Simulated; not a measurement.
# Al2P (doublet): PBE, r2SCAN, PBE0, B3LYP, r2SCANh, BHLYP over vertical spin and charge gaps and displaced geometries, cc-pVDZ, part 2 of 3

Gaussian basis; cc-pVDZ, all electrons in the functionals. Earlier steps stand in the parts before.

### 12 r2SCAN, displaced geometry v1

Input file in.yaml:

```yaml
crystal:
  periodic: [false, false, false]
  atoms:
    - {symbol: Al, position_ang: [-0.015433, -0.009008, 2.221340]}
    - {symbol: P, position_ang: [-0.016266, -0.025151, 0.010487]}
    - {symbol: Al, position_ang: [0.031698, 0.034159, -2.231827]}
basis:
  gaussian: {orbitals: cc-pVDZ}
magnetization: {spin_polarized: true, initial_magnetization: 1}
hamiltonian: {xc: {name: r2SCAN}}
```

On the command line:

```
> dft run in.yaml --threads 1 --pin off --events-out ev --progress --plain --max-ram 2393MiB
```

The log of the run, shortened:

```text
Functional definition: r2SCAN
  name "r2SCAN"
  cite "Furness, Kaplan, Ning, Perdew & Sun, J. Phys. Chem. Lett. 11, 8208 (2020) doi:10.1021/acs.jpclett.0c02405"
  cite "Furness, Kaplan, Ning, Perdew & Sun, J. Phys. Chem. Lett. 11, 9248 (2020) doi:10.1021/acs.jpclett.0c03077"
  parent r2scan
[...]
556 factors; integrals over basis functions are off by at most 7.0e-4 eV
[...]
mean field -22478.92241515 eV, -826.0851619958 hartree, gradient 3.0e-5 eV, S^2 0.764637; 6 other end points of the search recorded, 0 dependent functions left out
reference -22478.92242972 eV, -826.0851625314 hartree; 21, 20 occupied and 33, 34 virtual orbitals, 556 factors
Total energy: -22478.92242972 eV, -826.0851625314 hartree
```

Wall time 24 s (1 thread of Arm Neoverse V1, shared host).

From the report: ⟨S²⟩ of the determinant 0.765 (pure doublet: 0.75).

From charge 0, doublet: -0.002 eV.

### 13 r2SCAN, displaced geometry v2

Input file in.yaml:

```yaml
crystal:
  periodic: [false, false, false]
  atoms:
    - {symbol: Al, position_ang: [0.084376, 0.005225, 2.194698]}
    - {symbol: P, position_ang: [-0.080498, 0.013599, 0.006591]}
    - {symbol: Al, position_ang: [-0.003878, -0.018825, -2.201289]}
basis:
  gaussian: {orbitals: cc-pVDZ}
magnetization: {spin_polarized: true, initial_magnetization: 1}
hamiltonian: {xc: {name: r2SCAN}}
```

Launched as before.

The log of the run, shortened:

```text
Functional definition: r2SCAN
  name "r2SCAN"
  cite "Furness, Kaplan, Ning, Perdew & Sun, J. Phys. Chem. Lett. 11, 8208 (2020) doi:10.1021/acs.jpclett.0c02405"
  cite "Furness, Kaplan, Ning, Perdew & Sun, J. Phys. Chem. Lett. 11, 9248 (2020) doi:10.1021/acs.jpclett.0c03077"
  parent r2scan
[...]
556 factors; integrals over basis functions are off by at most 7.0e-4 eV
[...]
mean field -22478.92302124 eV, -826.0851842693 hartree, gradient 2.9e-5 eV, S^2 0.764392; 8 other end points of the search recorded, 0 dependent functions left out
reference -22478.92303579 eV, -826.0851848040 hartree; 21, 20 occupied and 33, 34 virtual orbitals, 556 factors
Total energy: -22478.92303579 eV, -826.0851848040 hartree
```

Run time: 28 s. Hardware: 1 thread of Arm Neoverse V1, shared host.

From the report: ⟨S²⟩ of the determinant 0.764 (pure doublet: 0.75).

From charge 0, doublet: -0.003 eV.

### 14 PBE0, charge 0, doublet

Input file in.yaml:

```yaml
crystal:
  periodic: [false, false, false]
  atoms:
    - {symbol: Al, position_ang: [0.000000, 0.000000, 2.199700]}
    - {symbol: P, position_ang: [0.000000, 0.000000, 0.000000]}
    - {symbol: Al, position_ang: [0.000000, 0.000000, -2.199700]}
basis:
  gaussian: {orbitals: cc-pVDZ}
magnetization: {spin_polarized: true, initial_magnetization: 1}
hamiltonian: {xc: {name: PBE0}}
output: {forces: true, orbitals: {seedname: orbitals}}
```

The command is unchanged.

The log of the run:

```text
Functional definition: PBE0
  name "PBE0"
  cite "Adamo & Barone, J. Chem. Phys. 110, 6158 (1999) doi:10.1063/1.478522"
  cite "Perdew, Burke & Ernzerhof, Phys. Rev. Lett. 77, 3865 (1996) doi:10.1103/PhysRevLett.77.3865"
  parent pbe
  parameter a = 0.25
  parameter kappa = 0.804
  parameter beta = 0.06672455060314922
  exchange = (1 - a)*pbe_x(kappa = kappa, mu = beta*pi^2/3) + a*exact_x
  correlation = pbe_c(beta = beta)
556 factors; integrals over basis functions are off by at most 7.0e-4 eV
mean field evaluation 1: about -22468.0270 eV, gradient 2.0e1 eV
mean field evaluation 2: about -22455.6521 eV, gradient 4.0e1 eV
mean field evaluation 4: about -22471.4322 eV, gradient 2.8e-1 eV
mean field evaluation 8: about -22471.4633 eV, gradient 5.5e-3 eV
mean field evaluation 16: about -22471.4633 eV, gradient 6.7e-5 eV
mean field -22471.46329316 eV, -825.8110443186 hartree, gradient 4.9e-6 eV, S^2 0.764635; 2 other end points of the search recorded, 0 dependent functions left out
the calculation of the forces begins
reference -22471.46331663 eV, -825.8110451813 hartree; 21, 20 occupied and 33, 34 virtual orbitals, 556 factors
Total energy: -22471.46331663 eV, -825.8110451813 hartree
Atom 0 at     0.000000     0.000000     2.199700 Å, force     0.000000    -0.000000     0.253210 eV/Å
Atom 1 at     0.000000     0.000000     0.000000 Å, force    -0.000000    -0.000000     0.000000 eV/Å
Atom 2 at     0.000000     0.000000    -2.199700 Å, force     0.000000     0.000000    -0.253210 eV/Å
Dipole moment:    -0.000000    -0.000000     0.000000 e Å
```

Run time: 3.7 s. Hardware: 1 thread of Arm Neoverse V1, shared host.

From the report: ⟨S²⟩ of the determinant 0.765 (pure doublet: 0.75).

### 15 PBE0, charge 0, quartet

in.yaml, as its differences from that of step 14:

```diff
@@ -8,4 +8,4 @@
   gaussian: {orbitals: cc-pVDZ}
-magnetization: {spin_polarized: true, initial_magnetization: 1}
+magnetization: {spin_polarized: true, initial_magnetization: 3}
 hamiltonian: {xc: {name: PBE0}}
-output: {forces: true, orbitals: {seedname: orbitals}}
+output: {orbitals: {seedname: orbitals}}
```

Launched as before.

The log of the run, shortened:

```text
Functional definition: PBE0
  name "PBE0"
  cite "Adamo & Barone, J. Chem. Phys. 110, 6158 (1999) doi:10.1063/1.478522"
  cite "Perdew, Burke & Ernzerhof, Phys. Rev. Lett. 77, 3865 (1996) doi:10.1103/PhysRevLett.77.3865"
  parent pbe
[...]
556 factors; integrals over basis functions are off by at most 7.0e-4 eV
[...]
mean field -22469.27185426 eV, -825.7305104246 hartree, gradient 2.0e-6 eV, S^2 3.758774; 9 other end points of the search recorded, 0 dependent functions left out
reference -22469.27187821 eV, -825.7305113048 hartree; 22, 19 occupied and 32, 35 virtual orbitals, 556 factors
Total energy: -22469.27187821 eV, -825.7305113048 hartree
```

Run time: 13 s. Hardware: 1 thread of Arm Neoverse V1, shared host.

From the report: ⟨S²⟩ of the determinant 3.759 (pure quartet: 3.75).

From charge 0, doublet: +2.191 eV.

### 16 PBE0, charge 1, singlet

in.yaml, as its differences from that of step 15:

```diff
@@ -8,3 +8,4 @@
   gaussian: {orbitals: cc-pVDZ}
-magnetization: {spin_polarized: true, initial_magnetization: 3}
+total_charge: 1
+magnetization: {spin_polarized: true, initial_magnetization: 0}
 hamiltonian: {xc: {name: PBE0}}
```

Same command.

The log of the run, shortened:

```text
Functional definition: PBE0
  name "PBE0"
  cite "Adamo & Barone, J. Chem. Phys. 110, 6158 (1999) doi:10.1063/1.478522"
  cite "Perdew, Burke & Ernzerhof, Phys. Rev. Lett. 77, 3865 (1996) doi:10.1103/PhysRevLett.77.3865"
  parent pbe
[...]
556 factors; integrals over basis functions are off by at most 7.0e-4 eV
[...]
mean field -22463.68446207 eV, -825.5251775490 hartree, gradient 2.7e-6 eV, S^2 1.030121; 13 other end points of the search recorded, 0 dependent functions left out
reference -22463.68448940 eV, -825.5251785532 hartree; 20, 20 occupied and 34, 34 virtual orbitals, 556 factors
Total energy: -22463.68448940 eV, -825.5251785532 hartree
```

Wall time 31 s (1 thread of Arm Neoverse V1, shared host).

From the report: ⟨S²⟩ of the determinant 1.030 (pure singlet: 0.00). The determinant of PBE0 (⟨S²⟩ 1.03) is far from a pure spin state, so its energy mixes those of several spin states; that is harmless only where they are near-degenerate.

From charge 0, doublet: +7.779 eV.

### 17 PBE0, charge 1, triplet

in.yaml, as its differences from that of step 16:

```diff
@@ -9,4 +9,4 @@
 total_charge: 1
-magnetization: {spin_polarized: true, initial_magnetization: 0}
+magnetization: {spin_polarized: true, initial_magnetization: 2}
 hamiltonian: {xc: {name: PBE0}}
-output: {orbitals: {seedname: orbitals}}
+output: {forces: true, orbitals: {seedname: orbitals}}
```

Launched as before.

The log of the run:

```text
Functional definition: PBE0
  name "PBE0"
  cite "Adamo & Barone, J. Chem. Phys. 110, 6158 (1999) doi:10.1063/1.478522"
  cite "Perdew, Burke & Ernzerhof, Phys. Rev. Lett. 77, 3865 (1996) doi:10.1103/PhysRevLett.77.3865"
  parent pbe
  parameter a = 0.25
  parameter kappa = 0.804
  parameter beta = 0.06672455060314922
  exchange = (1 - a)*pbe_x(kappa = kappa, mu = beta*pi^2/3) + a*exact_x
  correlation = pbe_c(beta = beta)
556 factors; integrals over basis functions are off by at most 7.0e-4 eV
mean field evaluation 1: about -22453.0655 eV, gradient 3.4e1 eV
mean field evaluation 2: about -22421.4986 eV, gradient 5.7e1 eV
mean field evaluation 4: about -22462.9485 eV, gradient 7.6e-1 eV
mean field evaluation 8: about -22462.9944 eV, gradient 2.8e-2 eV
mean field evaluation 16: about -22462.9945 eV, gradient 1.9e-4 eV
mean field evaluation 32: about -22462.1989 eV, gradient 7.5e0 eV
mean field evaluation 64: about -22463.6201 eV, gradient 8.4e-1 eV
mean field -22463.72769325 eV, -825.5267662655 hartree, gradient 1.5e-5 eV, S^2 2.013224; 8 other end points of the search recorded, 0 dependent functions left out
the calculation of the forces begins
reference -22463.72772043 eV, -825.5267672642 hartree; 21, 19 occupied and 33, 35 virtual orbitals, 556 factors
Total energy: -22463.72772043 eV, -825.5267672642 hartree
Atom 0 at     0.000000     0.000000     2.199700 Å, force    -0.000000     0.000000     2.115371 eV/Å
Atom 1 at     0.000000     0.000000     0.000000 Å, force    -0.000000    -0.000000     0.000000 eV/Å
Atom 2 at     0.000000     0.000000    -2.199700 Å, force    -0.000000     0.000000    -2.115371 eV/Å
Dipole moment:    -0.000000     0.000000     0.000000 e Å
```

Run time: 15 s. Hardware: 1 thread of Arm Neoverse V1, shared host.

From the report: ⟨S²⟩ of the determinant 2.013 (pure triplet: 2.00).

From charge 0, doublet: +7.736 eV.

Orbitals, density, ELF and potential are computed afterwards from the orbital file.

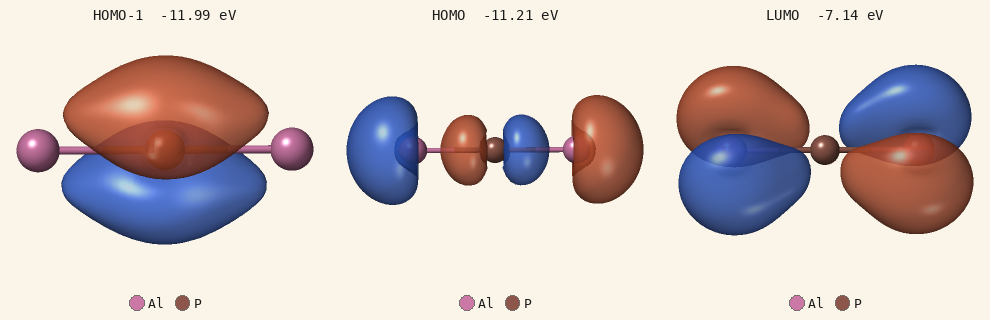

Frontier orbitals at PBE0/cc-pVDZ (alpha spin); each surface holds 70 % of the orbital's density, blue and red mark the sign.

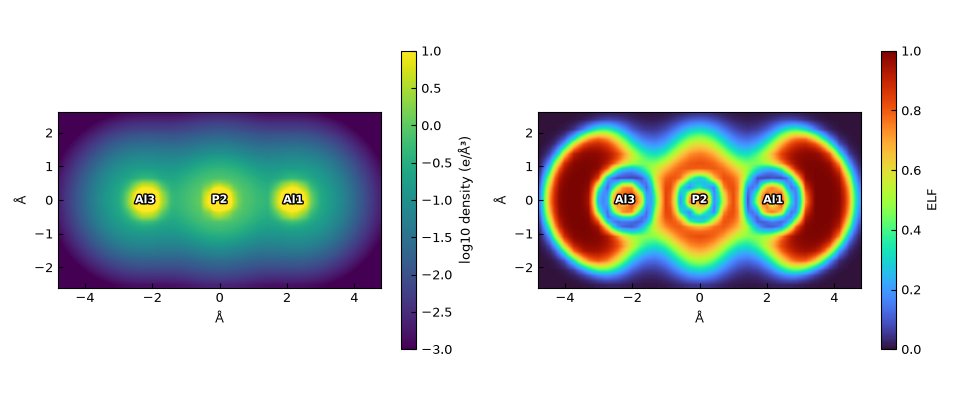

Density (left) and ELF (right) in a plane through or near 3 of the atoms.

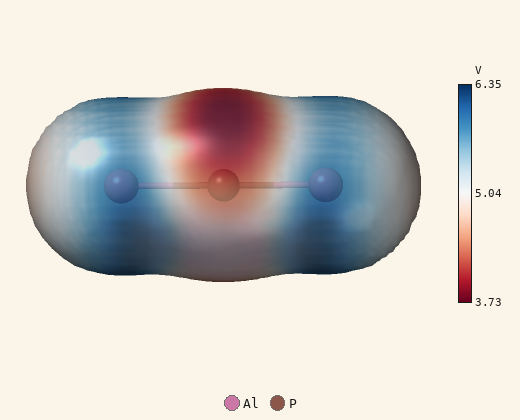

The potential that a unit positive charge feels on the 0.002 e/bohr³ surface, from 3.73 V near P2 to 6.35 V near Al3.

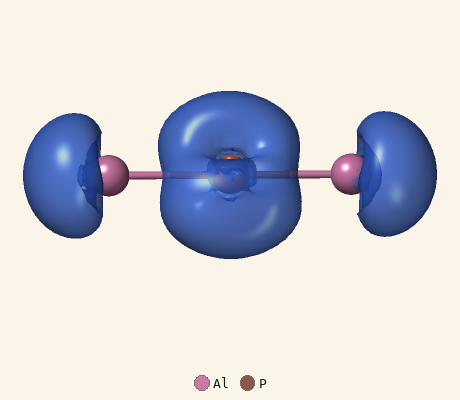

Spin density at ±0.03 e/Å³ (alpha excess blue, beta excess red).

### 18 PBE0, displaced geometry v1

Input file in.yaml:

```yaml
crystal:
  periodic: [false, false, false]
  atoms:
    - {symbol: Al, position_ang: [-0.015433, -0.009008, 2.221340]}
    - {symbol: P, position_ang: [-0.016266, -0.025151, 0.010487]}
    - {symbol: Al, position_ang: [0.031698, 0.034159, -2.231827]}
basis:
  gaussian: {orbitals: cc-pVDZ}
magnetization: {spin_polarized: true, initial_magnetization: 1}
hamiltonian: {xc: {name: PBE0}}
output: {orbitals: {seedname: orbitals}}
```

Launched as before.

The log of the run, shortened:

```text
Functional definition: PBE0
  name "PBE0"
  cite "Adamo & Barone, J. Chem. Phys. 110, 6158 (1999) doi:10.1063/1.478522"
  cite "Perdew, Burke & Ernzerhof, Phys. Rev. Lett. 77, 3865 (1996) doi:10.1103/PhysRevLett.77.3865"
  parent pbe
[...]
556 factors; integrals over basis functions are off by at most 7.0e-4 eV
[...]
mean field -22471.46530010 eV, -825.8111180725 hartree, gradient 2.1e-5 eV, S^2 0.765117; 6 other end points of the search recorded, 0 dependent functions left out
reference -22471.46532361 eV, -825.8111189363 hartree; 21, 20 occupied and 33, 34 virtual orbitals, 556 factors
Total energy: -22471.46532361 eV, -825.8111189363 hartree
```

Wall time 5.5 s (1 thread of Arm Neoverse V1, shared host).

From the report: ⟨S²⟩ of the determinant 0.765 (pure doublet: 0.75).

From charge 0, doublet: -0.002 eV.

### 19 PBE0, displaced geometry v2

Input file in.yaml:

```yaml
crystal:
  periodic: [false, false, false]
  atoms:
    - {symbol: Al, position_ang: [0.084376, 0.005225, 2.194698]}
    - {symbol: P, position_ang: [-0.080498, 0.013599, 0.006591]}
    - {symbol: Al, position_ang: [-0.003878, -0.018825, -2.201289]}
basis:
  gaussian: {orbitals: cc-pVDZ}
magnetization: {spin_polarized: true, initial_magnetization: 1}
hamiltonian: {xc: {name: PBE0}}
output: {orbitals: {seedname: orbitals}}
```

Same command.

The log of the run, shortened:

```text
Functional definition: PBE0
  name "PBE0"
  cite "Adamo & Barone, J. Chem. Phys. 110, 6158 (1999) doi:10.1063/1.478522"
  cite "Perdew, Burke & Ernzerhof, Phys. Rev. Lett. 77, 3865 (1996) doi:10.1103/PhysRevLett.77.3865"
  parent pbe
[...]
556 factors; integrals over basis functions are off by at most 7.0e-4 eV
[...]
mean field -22471.46616100 eV, -825.8111497101 hartree, gradient 2.9e-5 eV, S^2 0.764817; 6 other end points of the search recorded, 0 dependent functions left out
reference -22471.46618444 eV, -825.8111505715 hartree; 21, 20 occupied and 33, 34 virtual orbitals, 556 factors
Total energy: -22471.46618444 eV, -825.8111505715 hartree
```

It took 4.7 s on 1 thread of Arm Neoverse V1, shared host.

From the report: ⟨S²⟩ of the determinant 0.765 (pure doublet: 0.75).

From charge 0, doublet: -0.003 eV.

### 20 B3LYP, charge 0, doublet

Input file in.yaml:

```yaml
crystal:
  periodic: [false, false, false]
  atoms:
    - {symbol: Al, position_ang: [0.000000, 0.000000, 2.199700]}
    - {symbol: P, position_ang: [0.000000, 0.000000, 0.000000]}
    - {symbol: Al, position_ang: [0.000000, 0.000000, -2.199700]}
basis:
  gaussian: {orbitals: cc-pVDZ}
magnetization: {spin_polarized: true, initial_magnetization: 1}
hamiltonian: {xc: {name: B3LYP}}
```

Launched as before.

The log of the run, shortened:

```text
Functional definition: B3LYP
  name "B3LYP"
  cite "Stephens, Devlin, Chabalowski & Frisch, J. Phys. Chem. 98, 11623 (1994) doi:10.1021/j100096a001"
  cite "Becke, Phys. Rev. A 38, 3098 (1988) doi:10.1103/PhysRevA.38.3098"
  cite "Lee, Yang & Parr, Phys. Rev. B 37, 785 (1988) doi:10.1103/PhysRevB.37.785"
  cite "Vosko, Wilk & Nusair, Can. J. Phys. 58, 1200 (1980) doi:10.1139/p80-159"
[...]
556 factors; integrals over basis functions are off by at most 7.0e-4 eV
[...]
mean field -22482.67126111 eV, -826.2229295437 hartree, gradient 1.1e-5 eV, S^2 0.759233; 4 other end points of the search recorded, 0 dependent functions left out
reference -22482.67146002 eV, -826.2229368537 hartree; 21, 20 occupied and 33, 34 virtual orbitals, 556 factors
Total energy: -22482.67146002 eV, -826.2229368537 hartree
```

Run time: 6 s. Hardware: 1 thread of Arm Neoverse V1, shared host.

From the report: ⟨S²⟩ of the determinant 0.759 (pure doublet: 0.75).

### 21 B3LYP, charge 0, quartet

in.yaml, as its differences from that of step 20:

```diff
@@ -8,3 +8,3 @@
   gaussian: {orbitals: cc-pVDZ}
-magnetization: {spin_polarized: true, initial_magnetization: 1}
+magnetization: {spin_polarized: true, initial_magnetization: 3}
 hamiltonian: {xc: {name: B3LYP}}
```

Same command.

The log of the run, shortened:

```text
Functional definition: B3LYP
  name "B3LYP"
  cite "Stephens, Devlin, Chabalowski & Frisch, J. Phys. Chem. 98, 11623 (1994) doi:10.1021/j100096a001"
  cite "Becke, Phys. Rev. A 38, 3098 (1988) doi:10.1103/PhysRevA.38.3098"
  cite "Lee, Yang & Parr, Phys. Rev. B 37, 785 (1988) doi:10.1103/PhysRevB.37.785"
  cite "Vosko, Wilk & Nusair, Can. J. Phys. 58, 1200 (1980) doi:10.1139/p80-159"
[...]
556 factors; integrals over basis functions are off by at most 7.0e-4 eV
[...]
mean field -22480.38493385 eV, -826.1389085666 hartree, gradient 7.9e-7 eV, S^2 3.755959; 11 other end points of the search recorded, 0 dependent functions left out
reference -22480.38512443 eV, -826.1389155704 hartree; 22, 19 occupied and 32, 35 virtual orbitals, 556 factors
Total energy: -22480.38512443 eV, -826.1389155704 hartree
```

Wall time 12 s (1 thread of Arm Neoverse V1, shared host).

From the report: ⟨S²⟩ of the determinant 3.756 (pure quartet: 3.75).

From charge 0, doublet: +2.286 eV.

(Part 2 of 3 ends here.)
